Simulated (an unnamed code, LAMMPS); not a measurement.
# Gap against volume in glassy 63SiO2-14B2O3-11Na2O-11CaO (mol %) (111 atoms)

Density of this cell: 2.45 g/cm³. The cell holds 111 atoms: 22 Si, 10 B, 8 Na, 4 Ca and 67 O. Its edges and angles: a = 11.341 Å, b = 11.284 Å, c = 11.329 Å, α = 88.4°, β = 89.0°, γ = 90.4°. The starting structure: 111 atoms (22 Si, 10 B, 8 Na, 4 Ca, 67 O) placed at random at 2.33 g/cm³, melted at 3000 K for 20 ps at fixed volume with the Buckingham and Coulomb pair potential of Guillot and Sator (Geochim. Cosmochim. Acta 71, 1249 (2007)) with the boron terms of Wang et al. (J. Non-Cryst. Solids 498, 294 (2018)). Quenched from 3000 K to 300 K at 300 K/ps and fixed volume, held 10 ps at zero pressure.

Calculated with the unnamed code: Kohn-Sham DFT, PBE, PAW (set soft_2), plane waves; cutoff 420 eV, Γ point, fixed occupations. The relaxed cell was scaled evenly and the atoms were relaxed at each volume. The gap is that between the highest filled and the lowest empty Kohn-Sham level on the run's k-points.

```
volume (Å³/atom)  gap (eV)
          11.749               3.932
          12.271                   ?
          12.663               3.675
          13.054               3.532
          13.446               3.401
          13.838               3.281
```

Task: Fit a straight line in ln V to the rows given and interpolate to the withheld row.

Worked fit:

A volume deformation potential makes the spacing linear in u = ln(V/V0), with V0 = 13.054 Å³ the relaxed volume; v is the spacing.

| u = ln(V/V0) | v (eV) |
| --- | --- |
| -0.105360 | 3.9316 |
| -0.0304596 | 3.6755 |
| 0 | 3.5319 |
| 0.0295585 | 3.4009 |
| 0.0582697 | 3.2808 |

With n = 5: mean u = -0.00959836, mean v = 3.56414, Σ(u − ū)² = 0.015837, Σ(u − ū)(v − v̄) = -0.063443. Slope b = -0.063443 / 0.015837 = -4.0060; intercept a = v̄ − b ū = 3.5257.

At the withheld volume u = -0.06187, and v = a + b u.

Prediction at 12.271: 3.774 eV. The run gave 3.814 eV, so the fit is low by 0.041 eV (1.1 % of the value).

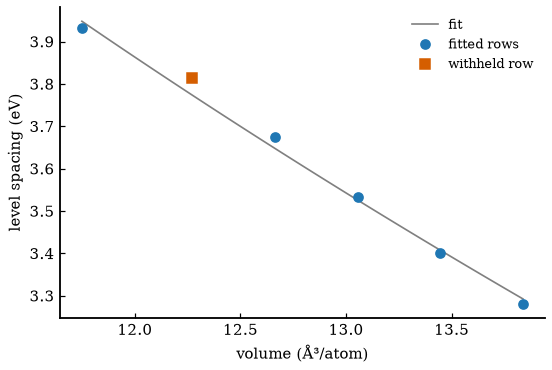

The fit, the rows that it rests on and the withheld row.

The slope, -4.01 eV, says that the spacing narrows on expansion. Among the rows given, the largest miss of the fit is at 12.663, by 0.028 eV (4.3 % of the range of the table).

Limits: The table spans 16 % in volume, wide for a linear law. Semilocal functionals tend to put gaps under measured ones. Only the Γ point is sampled. Atoms move by up to 0.8 Å in these relaxations, so the structure changes along the series. Defect or tail levels can set the spacing of a disordered cell.

Wall times in the study that this comes from, which may hold more runs than are used here (unnamed code, PBE, Na8Ca4Si22B10O67, 111 atoms, k-mesh 1×1×1, cutoff 420 eV), all on 4 threads of Intel Xeon Platinum 8375C at 2.90GHz (Ice Lake), shared host:

| run | runs | wall time |
| --- | --- | --- |
| SCF and DOS | 1 | 31 s |
| relaxation of atoms | 5 | 1.7 to 4.2 min each |

[Logs are printed without paths, hosts, clocks, repeated set-up lines and the standing remarks that a program may print on its own settings, such as how far it seeks lower states.]

[Hosts, paths, dates, database ids (printed as entryN), source tags and the programs' standing remarks are cut or masked in the printed files.]
